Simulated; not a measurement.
**FGeH5Si: a spread of methods and bases**

Aim: run FGeH5Si under a spread of inputs, and see what each costs and gives.

Computed with an electronic-structure code, Gaussian basis. Level: the settings change from run to run.

## (1) The relaxed structure

The geometry comes from an earlier relaxation with PBE0-D4 in a triple-zeta def2 set; it is a stationary point, not always the lowest conformer.

SMILES `[F][GeH2][SiH3]`, 8 atoms, charge 0, spin multiplicity 1.

Atoms are counted from 1 here; the program's logs count them from 0.

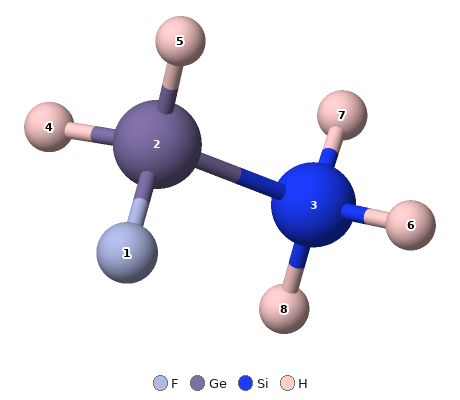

The geometry (fluorine light blue, germanium purple, silicon blue, hydrogen pink); atoms are numbered from 1 in the order of the file.

## (2) BHLYP/6-31G*

This run has multiplicity 3, a grid of angular degree 11, D4 dispersion, the search for lower states set to off.

The input, in.yaml:

```yaml
crystal:
  periodic: [false, false, false]
  atoms:
    - {symbol: F, position_ang: [-2.004373, 1.117371, -0.231059]}
    - {symbol: Ge, position_ang: [-0.457342, 0.603470, -0.870639]}
    - {symbol: Si, position_ang: [0.596014, -0.672235, 0.846599]}
    - {symbol: H, position_ang: [-0.786703, -0.198712, -2.142386]}
    - {symbol: H, position_ang: [0.284002, 1.901037, -1.239474]}
    - {symbol: H, position_ang: [0.791964, 0.176125, 2.048854]}
    - {symbol: H, position_ang: [1.916964, -1.138618, 0.347730]}
    - {symbol: H, position_ang: [-0.248228, -1.845437, 1.184776]}
basis:
  gaussian: {orbitals: "6-31G*", final_grid: {core_spheres: 5, valence_spheres: 4, degree: 11}}
magnetization: {spin_polarized: true, initial_magnetization: 2}
hamiltonian: {xc: {name: BHLYP}, dispersion: d4}
scf: {lower_state_search: off}
```

Run with:

```bash
$ dft run in.yaml --threads 2 --pin off --events-out ev --progress --plain --max-ram 32768MiB --backend cpu
```

Output:

```text
Functional definition: BHLYP
  name "BHLYP"
  cite "Becke, J. Chem. Phys. 98, 1372 (1993) doi:10.1063/1.464304"
  cite "Becke, Phys. Rev. A 38, 3098 (1988) doi:10.1103/PhysRevA.38.3098"
  cite "Lee, Yang & Parr, Phys. Rev. B 37, 785 (1988) doi:10.1103/PhysRevB.37.785"
  parameter a = 0.5
  exchange = (1 - a)*b88_x + a*exact_x
  correlation = lyp_c
these checks for a lower state are left out or cut short: stability, starts, cluster_reference, orbital_swaps, neighbouring_geometries, increment
760 factors; integrals over basis functions are off by at most 6.5e-4 eV
mean field evaluation 1: about -67176.4913 eV, gradient 2.3e1 eV
mean field evaluation 2: about -67170.9116 eV, gradient 4.7e1 eV
mean field evaluation 4: about -67178.6007 eV, gradient 1.2e0 eV
mean field evaluation 8: about -67178.6543 eV, gradient 1.8e-1 eV
mean field evaluation 16: about -67178.6592 eV, gradient 5.0e-3 eV
mean field -67178.65923158 eV, -2468.7701914299 hartree, gradient 3.4e-6 eV, S^2 2.005243; 0 other end points of the search recorded, 0 dependent functions left out
reference -67178.65936895 eV, -2468.7701964781 hartree; 31, 29 occupied and 48, 50 virtual orbitals, 760 factors
Total energy: -67178.84488471 eV, -2468.7770140566 hartree
Checks for a lower state left out: stability, starts, cluster_reference, orbital_swaps, neighbouring_geometries, increment
```

Run time: 1.1 s. Hardware: 2 threads of AMD EPYC 7R13, shared host.

⟨S²⟩ 2.005.

## (3) RPBE/def2-SVP

Options: unrestricted orbitals, atoms shaken by 0.15 Å, a grid of angular degree 11, finite nuclei.

The input, in.yaml:

```yaml
crystal:
  periodic: [false, false, false]
  atoms:
    - {symbol: F, position_ang: [-2.072933, 1.182216, -0.132731]}
    - {symbol: Ge, position_ang: [-0.538429, 0.793077, -0.732139]}
    - {symbol: Si, position_ang: [0.658592, -0.629983, 0.871416]}
    - {symbol: H, position_ang: [-0.876587, -0.222067, -2.009552]}
    - {symbol: H, position_ang: [0.173428, 1.853014, -1.754222]}
    - {symbol: H, position_ang: [0.617253, 0.382193, 2.047656]}
    - {symbol: H, position_ang: [1.886042, -1.106940, 0.491574]}
    - {symbol: H, position_ang: [-0.193131, -1.771790, 0.763745]}
basis:
  gaussian: {orbitals: def2-SVP, final_grid: {core_spheres: 5, valence_spheres: 4, degree: 11}, nuclear_model: gaussian}
magnetization: {spin_polarized: true, initial_magnetization: 0}
hamiltonian: {xc: {name: RPBE}}
```

Same command.

Output:

```text
Functional definition: RPBE
  name "RPBE"
  cite "Hammer, Hansen & Nørskov, Phys. Rev. B 59, 7413 (1999) doi:10.1103/PhysRevB.59.7413"
  cite "Perdew, Burke & Ernzerhof, Phys. Rev. Lett. 77, 3865 (1996) doi:10.1103/PhysRevLett.77.3865"
  parameter kappa = 0.804
  parameter beta = 0.06672455060314922
  exchange = rpbe_x(kappa = kappa, mu = beta*pi^2/3)
  correlation = pbe_c(beta = beta)
985 factors; their error is unknown
mean field evaluation 1: about -67175.5595 eV, gradient 2.7e1 eV
mean field evaluation 2: about -67167.9869 eV, gradient 5.7e1 eV
mean field evaluation 4: about -67177.9722 eV, gradient 3.0e0 eV
mean field evaluation 8: about -67177.9947 eV, gradient 5.9e-2 eV
mean field evaluation 16: about -67177.9205 eV, gradient 1.7e-5 eV
mean field -67177.92047368 eV, -2468.7430425778 hartree, gradient 1.7e-5 eV, S^2 0.000000; 0 other end points of the search recorded, 0 dependent functions left out
reference -67177.92049247 eV, -2468.7430432684 hartree; 30, 30 occupied and 59, 59 virtual orbitals, 985 factors
Total energy: -67177.92049247 eV, -2468.7430432684 hartree
```

Wall time 0.81 s (2 threads of AMD EPYC 7R13, shared host).

⟨S²⟩ 0.000.

## (4) B3LYP/aug-cc-pVDZ

Set apart from the defaults: charge -1, multiplicity 2, restricted open-shell orbitals, density fitting with def2-universal-jkfit.

The input, in.yaml:

```yaml
crystal:
  periodic: [false, false, false]
  atoms:
    - {symbol: F, position_ang: [-2.004373, 1.117371, -0.231059]}
    - {symbol: Ge, position_ang: [-0.457342, 0.603470, -0.870639]}
    - {symbol: Si, position_ang: [0.596014, -0.672235, 0.846599]}
    - {symbol: H, position_ang: [-0.786703, -0.198712, -2.142386]}
    - {symbol: H, position_ang: [0.284002, 1.901037, -1.239474]}
    - {symbol: H, position_ang: [0.791964, 0.176125, 2.048854]}
    - {symbol: H, position_ang: [1.916964, -1.138618, 0.347730]}
    - {symbol: H, position_ang: [-0.248228, -1.845437, 1.184776]}
basis:
  gaussian: {orbitals: aug-cc-pVDZ, fitting: {mean_field: def2-universal-jkfit}}
total_charge: -1
magnetization: {spin_polarized: false, initial_magnetization: 1}
hamiltonian: {xc: {name: B3LYP}}
output: {forces: true}
```

The command is unchanged.

Output, shortened:

```text
Functional definition: B3LYP
  name "B3LYP"
  cite "Stephens, Devlin, Chabalowski & Frisch, J. Phys. Chem. 98, 11623 (1994) doi:10.1021/j100096a001"
  cite "Becke, Phys. Rev. A 38, 3098 (1988) doi:10.1103/PhysRevA.38.3098"
  cite "Lee, Yang & Parr, Phys. Rev. B 37, 785 (1988) doi:10.1103/PhysRevB.37.785"
  cite "Vosko, Wilk & Nusair, Can. J. Phys. 58, 1200 (1980) doi:10.1139/p80-159"
[...]
561 factors; integrals over basis functions are off by at most 3.5e-1 eV
[...]
mean field -67195.93107597 eV, -2469.4049200039 hartree, gradient 7.4e-7 eV, S^2 0.750000; 12 other end points of the search recorded, 0 dependent functions left out
[...]
reference -67195.93136705 eV, -2469.4049307010 hartree; 31, 30 occupied and 100, 101 virtual orbitals, 561 factors
Total energy: -67195.93136705 eV, -2469.4049307010 hartree
Atom 0 at    -2.004373     1.117371    -0.231059 Å, force    -0.991053     0.311872     0.450187 eV/Å
Atom 1 at    -0.457342     0.603470    -0.870639 Å, force     1.113180    -0.292570    -0.638478 eV/Å
Atom 2 at     0.596014    -0.672235     0.846599 Å, force    -0.037030    -0.093674     0.262366 eV/Å
Atom 3 at    -0.786703    -0.198712    -2.142386 Å, force    -0.190199    -0.040929    -0.274138 eV/Å
Atom 4 at     0.284002     1.901037    -1.239474 Å, force    -0.009691     0.313161    -0.122184 eV/Å
Atom 5 at     0.791964     0.176125     2.048854 Å, force     0.094991     0.085529     0.267330 eV/Å
Atom 6 at     1.916964    -1.138618     0.347730 Å, force     0.101368    -0.023824    -0.066458 eV/Å
Atom 7 at    -0.248228    -1.845437     1.184776 Å, force    -0.081567    -0.259566     0.121376 eV/Å
Dipole moment:    -0.198366     0.256969    -0.363622 e Å
```

Run time: 35 s. Hardware: 2 threads of AMD EPYC 7R13, shared host.

Largest force 1.316 eV/Å.

## (5) B97/def2-TZVPP

Options: a grid of angular degree 11.

in.yaml: that of step 4 with these lines changed.

```diff
@@ -12,6 +12,4 @@
 basis:
-  gaussian: {orbitals: aug-cc-pVDZ, fitting: {mean_field: def2-universal-jkfit}}
-total_charge: -1
-magnetization: {spin_polarized: false, initial_magnetization: 1}
-hamiltonian: {xc: {name: B3LYP}}
+  gaussian: {orbitals: def2-TZVPP, final_grid: {core_spheres: 5, valence_spheres: 4, degree: 11}}
+hamiltonian: {xc: {name: B97}}
 output: {forces: true}
```

Same command.

Output, shortened:

```text
Functional definition: B97
  name "B97"
  cite "Becke, J. Chem. Phys. 107, 8554 (1997) doi:10.1063/1.475007"
[...]
      + integral(e_c_pw_opposite_spin*poly(b97_u_opposite, cos0, cos1, cos2))
1131 factors; their error is unknown
[...]
mean field -67191.85105302 eV, -2469.2549819260 hartree, gradient 2.5e-5 eV, S^2 0.000000; 0 other end points of the search recorded, 0 dependent functions left out
[...]
reference -67191.85107677 eV, -2469.2549827988 hartree; 30, 30 occupied and 161, 161 virtual orbitals, 1131 factors
Total energy: -67191.85107677 eV, -2469.2549827988 hartree
Atom 0 at    -2.004373     1.117371    -0.231059 Å, force    -0.364923     0.174195     0.029508 eV/Å
Atom 1 at    -0.457342     0.603470    -0.870639 Å, force     0.246072    -0.085369    -0.093637 eV/Å
Atom 2 at     0.596014    -0.672235     0.846599 Å, force     0.113729    -0.101132     0.099632 eV/Å
Atom 3 at    -0.786703    -0.198712    -2.142386 Å, force    -0.019865     0.003230    -0.025310 eV/Å
Atom 4 at     0.284002     1.901037    -1.239474 Å, force    -0.007095     0.027617    -0.014957 eV/Å
Atom 5 at     0.791964     0.176125     2.048854 Å, force     0.005687    -0.017075    -0.001205 eV/Å
Atom 6 at     1.916964    -1.138618     0.347730 Å, force     0.009186    -0.003798    -0.001542 eV/Å
Atom 7 at    -0.248228    -1.845437     1.184776 Å, force     0.017208     0.002331     0.007511 eV/Å
Dipole moment:     0.408575    -0.178993    -0.068183 e Å
```

Run time: 3.2 s. Hardware: 2 threads of AMD EPYC 7R13, shared host; peak memory 0.45 GiB.

Largest force 0.405 eV/Å, dipole 2.17 D.

## (6) wB97M-V/def2-SVPD

Options: multiplicity 3, restricted open-shell orbitals, atoms shaken by 0.15 Å, density fitting with def2-universal-jkfit, finite nuclei.

The input, in.yaml:

```yaml
crystal:
  periodic: [false, false, false]
  atoms:
    - {symbol: F, position_ang: [-2.158219, 1.108231, 0.020580]}
    - {symbol: Ge, position_ang: [-0.245180, 0.775759, -0.797478]}
    - {symbol: Si, position_ang: [0.511946, -0.593267, 0.584196]}
    - {symbol: H, position_ang: [-0.532583, -0.154675, -2.248616]}
    - {symbol: H, position_ang: [0.340865, 2.158837, -1.300136]}
    - {symbol: H, position_ang: [1.099875, 0.109880, 2.033419]}
    - {symbol: H, position_ang: [2.095620, -1.245385, 0.127537]}
    - {symbol: H, position_ang: [-0.410059, -1.914183, 1.210538]}
basis:
  gaussian: {orbitals: def2-SVPD, fitting: {mean_field: def2-universal-jkfit}, nuclear_model: gaussian}
magnetization: {spin_polarized: false, initial_magnetization: 2}
hamiltonian: {xc: {name: wB97M-V}}
```

Launched as before.

Output, shortened:

```text
Functional definition: wB97M-V
  name "wB97M-V"
  cite "Mardirossian & Head-Gordon, J. Chem. Phys. 144, 214110 (2016) doi:10.1063/1.4952647"
  cite "Becke, J. Chem. Phys. 107, 8554 (1997) doi:10.1063/1.475007"
  cite "Vydrov & Van Voorhis, J. Chem. Phys. 133, 244103 (2010) doi:10.1063/1.3521275"
  # Of w^i u^j: cxij and so on, Table III.
[...]
  gx(w, u) = 1 - cx + cx01*u + cx10*w
  gss(w, u) = css00 + css04*u^4 + css10*w + css20*w^2 + css43*w^4*u^3
  gos(w, u) = cos00 + cos10*w + (cos20 + cos21*u)*w^2 + (cos60 + cos61*u)*w^6
[...]
      + integral(e_c_pw_mod_opposite_spin*gos(b97_w_opposite, b97_u_opposite)) + vv10(b, c)
561 factors; integrals over basis functions are off by at most 4.5e-1 eV
561 factors; integrals over basis functions are off by at most 2.7e-5 eV
[...]
mean field -67169.93389936 eV, -2468.4495413852 hartree, gradient 2.0e-5 eV, S^2 2.000000; 8 other end points of the search recorded, 0 dependent functions left out
reference -67169.93395523 eV, -2468.4495434384 hartree; 31, 29 occupied and 94, 96 virtual orbitals, 561 factors
Total energy: -67169.93395523 eV, -2468.4495434384 hartree
```

Run time: 36 s. Hardware: 2 threads of AMD EPYC 7R13, shared host; peak memory 0.65 GiB.

(Part 1 of 2 ends here.)
